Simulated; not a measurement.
**Ge2O (singlet): PBE, r2SCAN, PBE0, B3LYP, wB97M-V, B2PLYP, RKS PBE0 over vertical spin and charge gaps and displaced geometries, cc-pVDZ**

Aim: run Ge2O (singlet) with these functionals over vertical spin and charge gaps and displaced geometries, and hold them against the top wave-function level at the same points.

Program: an electronic-structure code, Gaussian basis. Level of theory: cc-pVDZ, all electrons in the functionals, frozen cores in the correlation of double hybrids and RPA. These are calculated values, not measurements.

Plan: PBE, r2SCAN, PBE0, B3LYP, wB97M-V, B2PLYP, RKS PBE0, at charge 0, singlet; charge 0, triplet; charge 1, doublet; displaced geometry v1; displaced geometry v2 (not every functional at every point).

31 further runs of the same task are left out: 22 that didn't finish, 9 set aside as unsound or not needed. Runs told in other sessions of the task aren't counted.

**1. The geometry**

The geometry is a PBE0/def2-TZVP stationary point (not a proven minimum). No spin-orbit coupling is included. The filled d shell of Ge may be among the frozen orbitals whatever the setting's name suggests.

3 atoms, charge 0, spin multiplicity 1.

Atoms are counted from 1 here; the program's logs count them from 0.

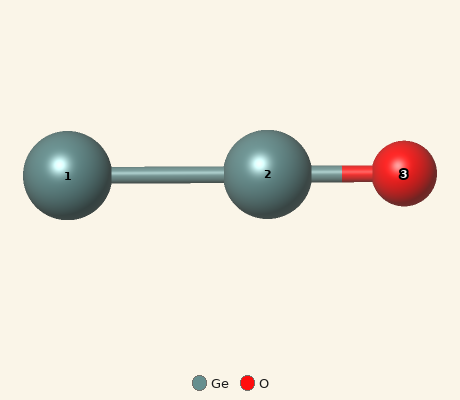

The structure; germanium teal, oxygen red; atoms are numbered from 1 in the order of the file.

No dispersion term is added; wB97M-V holds VV10 nonlocal correlation. B3LYP takes the VWN-RPA correlation.

The geometry shown and the zero of energy belong to the point charge 0, singlet. The yardstick, RCCSD(T), and other wave-function levels (R restricted, U unrestricted, valence and pair active spaces) come from earlier runs.

**2. PBE, charge 0, singlet**

The input, in.yaml:

```yaml
crystal:
  periodic: [false, false, false]
  atoms:
    - {symbol: Ge, position_ang: [0.000000, 0.000000, 2.131984]}
    - {symbol: Ge, position_ang: [0.000000, 0.000000, -0.251757]}
    - {symbol: O, position_ang: [0.000000, 0.000000, -1.880227]}
basis:
  gaussian: {orbitals: cc-pVDZ}
magnetization: {spin_polarized: true, initial_magnetization: 0}
hamiltonian: {xc: {name: PBE}}
output: {orbitals: {seedname: orbitals}}
```

Launch:

```sh
$ dft run in.yaml --threads 1 --pin off --events-out ev --progress --plain --max-ram 2393MiB
```

What it wrote, shortened:

```text
Functional definition: PBE
  name "PBE"
  cite "Perdew, Burke & Ernzerhof, Phys. Rev. Lett. 77, 3865 (1996) doi:10.1103/PhysRevLett.77.3865"
  parent pbe
[...]
789 factors; integrals over basis functions are off by at most 5.9e-4 eV
[...]
mean field -115061.37373468 eV, -4228.4274933492 hartree, gradient 1.3e-5 eV, S^2 1.003723; 10 other end points of the search recorded, 0 dependent functions left out
reference -115061.37376251 eV, -4228.4274943719 hartree; 36, 36 occupied and 32, 32 virtual orbitals, 789 factors
Total energy: -115061.37376251 eV, -4228.4274943719 hartree
```

Run time: 20 s. Hardware: 1 thread of Arm Neoverse V1, shared host.

From the report: ⟨S²⟩ of the determinant 1.004 (pure singlet: 0.00). The determinant of PBE (⟨S²⟩ 1.00) is far from a pure spin state, so its energy mixes those of several spin states; that is harmless only where they are near-degenerate.

**3. PBE, charge 0, triplet**

in.yaml: that of step 2 with these lines changed.

```diff
@@ -8,3 +8,3 @@
   gaussian: {orbitals: cc-pVDZ}
-magnetization: {spin_polarized: true, initial_magnetization: 0}
+magnetization: {spin_polarized: true, initial_magnetization: 2}
 hamiltonian: {xc: {name: PBE}}
```

The command is unchanged.

What it wrote, shortened:

```text
Functional definition: PBE
  name "PBE"
  cite "Perdew, Burke & Ernzerhof, Phys. Rev. Lett. 77, 3865 (1996) doi:10.1103/PhysRevLett.77.3865"
  parent pbe
[...]
789 factors; integrals over basis functions are off by at most 5.9e-4 eV
[...]
mean field -115061.59702799 eV, -4228.4356992271 hartree, gradient 1.0e-5 eV, S^2 2.003569; 0 other end points of the search recorded, 0 dependent functions left out
reference -115061.59705705 eV, -4228.4357002948 hartree; 37, 35 occupied and 31, 33 virtual orbitals, 789 factors
Total energy: -115061.59705705 eV, -4228.4357002948 hartree
```

It took 3.5 s on 1 thread of Arm Neoverse V1, shared host.

From the report: ⟨S²⟩ of the determinant 2.004 (pure triplet: 2.00).

From charge 0, singlet: -21.5 kJ/mol.

**4. PBE, charge 1, doublet**

in.yaml: that of step 3 with these lines changed.

```diff
@@ -8,3 +8,4 @@
   gaussian: {orbitals: cc-pVDZ}
-magnetization: {spin_polarized: true, initial_magnetization: 2}
+total_charge: 1
+magnetization: {spin_polarized: true, initial_magnetization: 1}
 hamiltonian: {xc: {name: PBE}}
```

Same command.

What it wrote, shortened:

```text
Functional definition: PBE
  name "PBE"
  cite "Perdew, Burke & Ernzerhof, Phys. Rev. Lett. 77, 3865 (1996) doi:10.1103/PhysRevLett.77.3865"
  parent pbe
[...]
785 factors; integrals over basis functions are off by at most 5.9e-4 eV
[...]
mean field -115053.23890418 eV, -4228.1285438425 hartree, gradient 3.7e-5 eV, S^2 0.752623; 8 other end points of the search recorded, 0 dependent functions left out
reference -115053.23893433 eV, -4228.1285449502 hartree; 36, 35 occupied and 32, 33 virtual orbitals, 785 factors
Total energy: -115053.23893433 eV, -4228.1285449502 hartree
```

It took 17 s on 1 thread of Arm Neoverse V1, shared host.

From the report: ⟨S²⟩ of the determinant 0.753 (pure doublet: 0.75).

From charge 0, singlet: +784.9 kJ/mol.

**5. PBE, displaced geometry v1**

The input, in.yaml:

```yaml
crystal:
  periodic: [false, false, false]
  atoms:
    - {symbol: Ge, position_ang: [-0.015433, -0.009008, 2.153624]}
    - {symbol: Ge, position_ang: [-0.016266, -0.025151, -0.241270]}
    - {symbol: O, position_ang: [0.031698, 0.034159, -1.912354]}
basis:
  gaussian: {orbitals: cc-pVDZ}
magnetization: {spin_polarized: true, initial_magnetization: 0}
hamiltonian: {xc: {name: PBE}}
output: {orbitals: {seedname: orbitals}}
```

Launched as before.

What it wrote, shortened:

```text
Functional definition: PBE
  name "PBE"
  cite "Perdew, Burke & Ernzerhof, Phys. Rev. Lett. 77, 3865 (1996) doi:10.1103/PhysRevLett.77.3865"
  parent pbe
[...]
787 factors; integrals over basis functions are off by at most 5.8e-4 eV
[...]
mean field -115061.40526809 eV, -4228.4286521807 hartree, gradient 3.2e-6 eV, S^2 1.003787; 11 other end points of the search recorded, 0 dependent functions left out
reference -115061.40529600 eV, -4228.4286532063 hartree; 36, 36 occupied and 32, 32 virtual orbitals, 787 factors
Total energy: -115061.40529600 eV, -4228.4286532063 hartree
```

Wall time 33 s (1 thread of Arm Neoverse V1, shared host).

From the report: ⟨S²⟩ of the determinant 1.004 (pure singlet: 0.00). The determinant of PBE (⟨S²⟩ 1.00) is far from a pure spin state, so its energy mixes those of several spin states; that is harmless only where they are near-degenerate.

From charge 0, singlet: -3.0 kJ/mol.

**6. PBE, displaced geometry v2**

The input, in.yaml:

```yaml
crystal:
  periodic: [false, false, false]
  atoms:
    - {symbol: Ge, position_ang: [0.084376, 0.005225, 2.126982]}
    - {symbol: Ge, position_ang: [-0.080498, 0.013599, -0.245166]}
    - {symbol: O, position_ang: [-0.003878, -0.018825, -1.881816]}
basis:
  gaussian: {orbitals: cc-pVDZ}
magnetization: {spin_polarized: true, initial_magnetization: 0}
hamiltonian: {xc: {name: PBE}}
output: {orbitals: {seedname: orbitals}}
```

The command is unchanged.

What it wrote, shortened:

```text
Functional definition: PBE
  name "PBE"
  cite "Perdew, Burke & Ernzerhof, Phys. Rev. Lett. 77, 3865 (1996) doi:10.1103/PhysRevLett.77.3865"
  parent pbe
[...]
789 factors; integrals over basis functions are off by at most 5.9e-4 eV
[...]
mean field -115061.38085766 eV, -4228.4277551140 hartree, gradient 5.0e-6 eV, S^2 1.003757; 11 other end points of the search recorded, 0 dependent functions left out
reference -115061.38088578 eV, -4228.4277561474 hartree; 36, 36 occupied and 32, 32 virtual orbitals, 789 factors
Total energy: -115061.38088578 eV, -4228.4277561474 hartree
```

It took 34 s on 1 thread of Arm Neoverse V1, shared host.

From the report: ⟨S²⟩ of the determinant 1.004 (pure singlet: 0.00). The determinant of PBE (⟨S²⟩ 1.00) is far from a pure spin state, so its energy mixes those of several spin states; that is harmless only where they are near-degenerate.

From charge 0, singlet: -0.7 kJ/mol.

**7. r2SCAN, charge 0, singlet**

The input, in.yaml:

```yaml
crystal:
  periodic: [false, false, false]
  atoms:
    - {symbol: Ge, position_ang: [0.000000, 0.000000, 2.131984]}
    - {symbol: Ge, position_ang: [0.000000, 0.000000, -0.251757]}
    - {symbol: O, position_ang: [0.000000, 0.000000, -1.880227]}
basis:
  gaussian: {orbitals: cc-pVDZ}
magnetization: {spin_polarized: true, initial_magnetization: 0}
hamiltonian: {xc: {name: r2SCAN}}
output: {forces: true}
```

The command is unchanged.

What it wrote:

```text
Functional definition: r2SCAN
  name "r2SCAN"
  cite "Furness, Kaplan, Ning, Perdew & Sun, J. Phys. Chem. Lett. 11, 8208 (2020) doi:10.1021/acs.jpclett.0c02405"
  cite "Furness, Kaplan, Ning, Perdew & Sun, J. Phys. Chem. Lett. 11, 9248 (2020) doi:10.1021/acs.jpclett.0c03077"
  parent r2scan
  parameter k0 = 0.174
  parameter k1 = 0.065
  parameter a1 = 4.9479
  exchange = r2scan_x(k0 = k0, k1 = k1, a1 = a1)
  correlation = r2scan_c
789 factors; integrals over basis functions are off by at most 5.9e-4 eV
mean field evaluation 1: about -115068.5024 eV, gradient 4.6e1 eV
mean field evaluation 2: about -114845.8949 eV, gradient 1.4e2 eV
mean field evaluation 4: about -115044.1432 eV, gradient 6.8e1 eV
mean field evaluation 8: about -115077.8548 eV, gradient 1.6e0 eV
mean field evaluation 16: about -115078.7044 eV, gradient 2.8e-1 eV
mean field evaluation 32: about -115078.7067 eV, gradient 1.0e-1 eV
mean field evaluation 64: about -115077.3813 eV, gradient 1.5e1 eV
mean field evaluation 96: about -115078.7069 eV, gradient 2.2e-5 eV
mean field evaluation 128: about -115077.8828 eV, gradient 2.1e-5 eV
mean field -115078.70689468 eV, -4229.0644752304 hartree, gradient 4.9e-5 eV, S^2 1.008474; 9 other end points of the search recorded, 0 dependent functions left out
the calculation of the forces begins
reference -115078.70690430 eV, -4229.0644755839 hartree; 36, 36 occupied and 32, 32 virtual orbitals, 789 factors
Total energy: -115078.70690430 eV, -4229.0644755839 hartree
Atom 0 at     0.000000     0.000000     2.131984 Å, force     0.000000    -0.000000     0.001945 eV/Å
Atom 1 at     0.000000     0.000000    -0.251757 Å, force     0.000000    -0.000000     0.862676 eV/Å
Atom 2 at     0.000000     0.000000    -1.880227 Å, force    -0.000000     0.000000    -0.864621 eV/Å
Dipole moment:    -0.000000     0.000000     0.572706 e Å
```

It took 53 s on 1 thread of Arm Neoverse V1, shared host.

From the report: ⟨S²⟩ of the determinant 1.008 (pure singlet: 0.00). The determinant of r2SCAN (⟨S²⟩ 1.01) is far from a pure spin state, so its energy mixes those of several spin states; that is harmless only where they are near-degenerate.

**8. r2SCAN, charge 0, triplet**

in.yaml: that of step 7 with these lines changed.

```diff
@@ -8,4 +8,3 @@
   gaussian: {orbitals: cc-pVDZ}
-magnetization: {spin_polarized: true, initial_magnetization: 0}
+magnetization: {spin_polarized: true, initial_magnetization: 2}
 hamiltonian: {xc: {name: r2SCAN}}
-output: {forces: true}
```

Launched as before.

What it wrote, shortened:

```text
Functional definition: r2SCAN
  name "r2SCAN"
  cite "Furness, Kaplan, Ning, Perdew & Sun, J. Phys. Chem. Lett. 11, 8208 (2020) doi:10.1021/acs.jpclett.0c02405"
  cite "Furness, Kaplan, Ning, Perdew & Sun, J. Phys. Chem. Lett. 11, 9248 (2020) doi:10.1021/acs.jpclett.0c03077"
  parent r2scan
[...]
789 factors; integrals over basis functions are off by at most 5.9e-4 eV
[...]
mean field -115078.89854043 eV, -4229.0715180818 hartree, gradient 4.8e-5 eV, S^2 2.009947; 0 other end points of the search recorded, 0 dependent functions left out
reference -115078.89855026 eV, -4229.0715184429 hartree; 37, 35 occupied and 31, 33 virtual orbitals, 789 factors
Total energy: -115078.89855026 eV, -4229.0715184429 hartree
```

Wall time 7.5 s (1 thread of Arm Neoverse V1, shared host).

From the report: ⟨S²⟩ of the determinant 2.010 (pure triplet: 2.00).

From charge 0, singlet: -18.5 kJ/mol.

**9. r2SCAN, charge 1, doublet**

in.yaml: that of step 8 with these lines changed.

```diff
@@ -8,3 +8,5 @@
   gaussian: {orbitals: cc-pVDZ}
-magnetization: {spin_polarized: true, initial_magnetization: 2}
+total_charge: 1
+magnetization: {spin_polarized: true, initial_magnetization: 1}
 hamiltonian: {xc: {name: r2SCAN}}
+output: {forces: true}
```

Same command.

What it wrote:

```text
Functional definition: r2SCAN
  name "r2SCAN"
  cite "Furness, Kaplan, Ning, Perdew & Sun, J. Phys. Chem. Lett. 11, 8208 (2020) doi:10.1021/acs.jpclett.0c02405"
  cite "Furness, Kaplan, Ning, Perdew & Sun, J. Phys. Chem. Lett. 11, 9248 (2020) doi:10.1021/acs.jpclett.0c03077"
  parent r2scan
  parameter k0 = 0.174
  parameter k1 = 0.065
  parameter a1 = 4.9479
  exchange = r2scan_x(k0 = k0, k1 = k1, a1 = a1)
  correlation = r2scan_c
785 factors; integrals over basis functions are off by at most 5.9e-4 eV
mean field evaluation 1: about -115040.5973 eV, gradient 7.7e1 eV
mean field evaluation 2: about -114646.0141 eV, gradient 1.7e2 eV
mean field evaluation 4: about -115019.5668 eV, gradient 9.0e1 eV
mean field evaluation 8: about -115069.6210 eV, gradient 1.2e1 eV
mean field evaluation 16: about -115070.2816 eV, gradient 2.1e-2 eV
mean field evaluation 32: about -115070.2816 eV, gradient 6.2e-3 eV
mean field -115070.28160183 eV, -4228.7548514291 hartree, gradient 6.0e-6 eV, S^2 0.755527; 4 other end points of the search recorded, 0 dependent functions left out
the calculation of the forces begins
reference -115070.28161214 eV, -4228.7548518080 hartree; 36, 35 occupied and 32, 33 virtual orbitals, 785 factors
Total energy: -115070.28161214 eV, -4228.7548518080 hartree
Atom 0 at     0.000000     0.000000     2.131984 Å, force     0.000000    -0.000000     1.543171 eV/Å
Atom 1 at     0.000000     0.000000    -0.251757 Å, force     0.000000    -0.000000    -1.577640 eV/Å
Atom 2 at     0.000000     0.000000    -1.880227 Å, force    -0.000000     0.000000     0.034470 eV/Å
Dipole moment:     0.000000     0.000000     0.968035 e Å
```

Run time: 18 s. Hardware: 1 thread of Arm Neoverse V1, shared host.

From the report: ⟨S²⟩ of the determinant 0.756 (pure doublet: 0.75).

From charge 0, singlet: +812.9 kJ/mol.

**10. PBE0, charge 0, singlet**

in.yaml: that of step 9 with these lines changed.

```diff
@@ -8,5 +8,4 @@
   gaussian: {orbitals: cc-pVDZ}
-total_charge: 1
-magnetization: {spin_polarized: true, initial_magnetization: 1}
-hamiltonian: {xc: {name: r2SCAN}}
-output: {forces: true}
+magnetization: {spin_polarized: true, initial_magnetization: 0}
+hamiltonian: {xc: {name: PBE0}}
+output: {forces: true, orbitals: {seedname: orbitals}}
```

The command is unchanged.

What it wrote:

```text
Functional definition: PBE0
  name "PBE0"
  cite "Adamo & Barone, J. Chem. Phys. 110, 6158 (1999) doi:10.1063/1.478522"
  cite "Perdew, Burke & Ernzerhof, Phys. Rev. Lett. 77, 3865 (1996) doi:10.1103/PhysRevLett.77.3865"
  parent pbe
  parameter a = 0.25
  parameter kappa = 0.804
  parameter beta = 0.06672455060314922
  exchange = (1 - a)*pbe_x(kappa = kappa, mu = beta*pi^2/3) + a*exact_x
  correlation = pbe_c(beta = beta)
789 factors; integrals over basis functions are off by at most 5.9e-4 eV
mean field evaluation 1: about -115054.2958 eV, gradient 4.4e1 eV
mean field evaluation 2: about -114859.6205 eV, gradient 1.4e2 eV
mean field evaluation 4: about -115060.7971 eV, gradient 1.6e1 eV
mean field evaluation 8: about -115062.9922 eV, gradient 3.6e-1 eV
mean field evaluation 16: about -115063.0081 eV, gradient 9.7e-5 eV
mean field evaluation 32: about -115060.6854 eV, gradient 1.6e1 eV
mean field evaluation 64: about -115063.0081 eV, gradient 4.2e-4 eV
mean field -115063.68176347 eV, -4228.5123118426 hartree, gradient 1.2e-5 eV, S^2 1.007465; 5 other end points of the search recorded, 0 dependent functions left out
the calculation of the forces begins
reference -115063.68178451 eV, -4228.5123126159 hartree; 36, 36 occupied and 32, 32 virtual orbitals, 789 factors
Total energy: -115063.68178451 eV, -4228.5123126159 hartree
Atom 0 at     0.000000     0.000000     2.131984 Å, force     0.000000    -0.000000     0.086914 eV/Å
Atom 1 at     0.000000     0.000000    -0.251757 Å, force     0.000000    -0.000000     0.364222 eV/Å
Atom 2 at     0.000000     0.000000    -1.880227 Å, force    -0.000000     0.000000    -0.451136 eV/Å
Dipole moment:    -0.000000     0.000000     0.612237 e Å
```

It took 18 s on 1 thread of Arm Neoverse V1, shared host.

From the report: ⟨S²⟩ of the determinant 1.007 (pure singlet: 0.00). The determinant of PBE0 (⟨S²⟩ 1.01) is far from a pure spin state, so its energy mixes those of several spin states; that is harmless only where they are near-degenerate.

**11. PBE0, charge 0, triplet**

in.yaml: that of step 10 with these lines changed.

```diff
@@ -8,4 +8,4 @@
   gaussian: {orbitals: cc-pVDZ}
-magnetization: {spin_polarized: true, initial_magnetization: 0}
+magnetization: {spin_polarized: true, initial_magnetization: 2}
 hamiltonian: {xc: {name: PBE0}}
-output: {forces: true, orbitals: {seedname: orbitals}}
+output: {orbitals: {seedname: orbitals}}
```

Launched as before.

What it wrote, shortened:

```text
Functional definition: PBE0
  name "PBE0"
  cite "Adamo & Barone, J. Chem. Phys. 110, 6158 (1999) doi:10.1063/1.478522"
  cite "Perdew, Burke & Ernzerhof, Phys. Rev. Lett. 77, 3865 (1996) doi:10.1103/PhysRevLett.77.3865"
  parent pbe
[...]
789 factors; integrals over basis functions are off by at most 5.9e-4 eV
[...]
mean field -115063.92249007 eV, -4228.5211583823 hartree, gradient 7.4e-5 eV, S^2 2.008244; 0 other end points of the search recorded, 0 dependent functions left out
reference -115063.92251204 eV, -4228.5211591897 hartree; 37, 35 occupied and 31, 33 virtual orbitals, 789 factors
Total energy: -115063.92251204 eV, -4228.5211591897 hartree
```

It took 4.3 s on 1 thread of Arm Neoverse V1, shared host.

From the report: ⟨S²⟩ of the determinant 2.008 (pure triplet: 2.00).

From charge 0, singlet: -23.2 kJ/mol.

**12. PBE0, charge 1, doublet**

in.yaml: that of step 11 with these lines changed.

```diff
@@ -8,4 +8,5 @@
   gaussian: {orbitals: cc-pVDZ}
-magnetization: {spin_polarized: true, initial_magnetization: 2}
+total_charge: 1
+magnetization: {spin_polarized: true, initial_magnetization: 1}
 hamiltonian: {xc: {name: PBE0}}
-output: {orbitals: {seedname: orbitals}}
+output: {forces: true, orbitals: {seedname: orbitals}}
```

The command is unchanged.

What it wrote:

```text
Functional definition: PBE0
  name "PBE0"
  cite "Adamo & Barone, J. Chem. Phys. 110, 6158 (1999) doi:10.1063/1.478522"
  cite "Perdew, Burke & Ernzerhof, Phys. Rev. Lett. 77, 3865 (1996) doi:10.1103/PhysRevLett.77.3865"
  parent pbe
  parameter a = 0.25
  parameter kappa = 0.804
  parameter beta = 0.06672455060314922
  exchange = (1 - a)*pbe_x(kappa = kappa, mu = beta*pi^2/3) + a*exact_x
  correlation = pbe_c(beta = beta)
785 factors; integrals over basis functions are off by at most 5.9e-4 eV
mean field evaluation 1: about -115028.1144 eV, gradient 7.4e1 eV
mean field evaluation 2: about -114733.0379 eV, gradient 1.5e2 eV
mean field evaluation 4: about -114967.6560 eV, gradient 1.0e2 eV
mean field evaluation 8: about -115055.3706 eV, gradient 2.1e0 eV
mean field evaluation 16: about -115055.4092 eV, gradient 1.5e-2 eV
mean field evaluation 32: about -115055.0188 eV, gradient 2.3e0 eV
mean field -115055.40926077 eV, -4228.2083029757 hartree, gradient 3.7e-5 eV, S^2 0.754824; 2 other end points of the search recorded, 0 dependent functions left out
the calculation of the forces begins
reference -115055.40928349 eV, -4228.2083038109 hartree; 36, 35 occupied and 32, 33 virtual orbitals, 785 factors
Total energy: -115055.40928349 eV, -4228.2083038109 hartree
Atom 0 at     0.000000     0.000000     2.131984 Å, force     0.000000    -0.000000     1.747292 eV/Å
Atom 1 at     0.000000     0.000000    -0.251757 Å, force     0.000000    -0.000000    -2.311135 eV/Å
Atom 2 at     0.000000     0.000000    -1.880227 Å, force    -0.000000     0.000000     0.563843 eV/Å
Dipole moment:     0.000000     0.000000     1.040681 e Å
```

It took 10 s on 1 thread of Arm Neoverse V1, shared host.

From the report: ⟨S²⟩ of the determinant 0.755 (pure doublet: 0.75).

From charge 0, singlet: +798.2 kJ/mol.

[end of part 1 of 3]
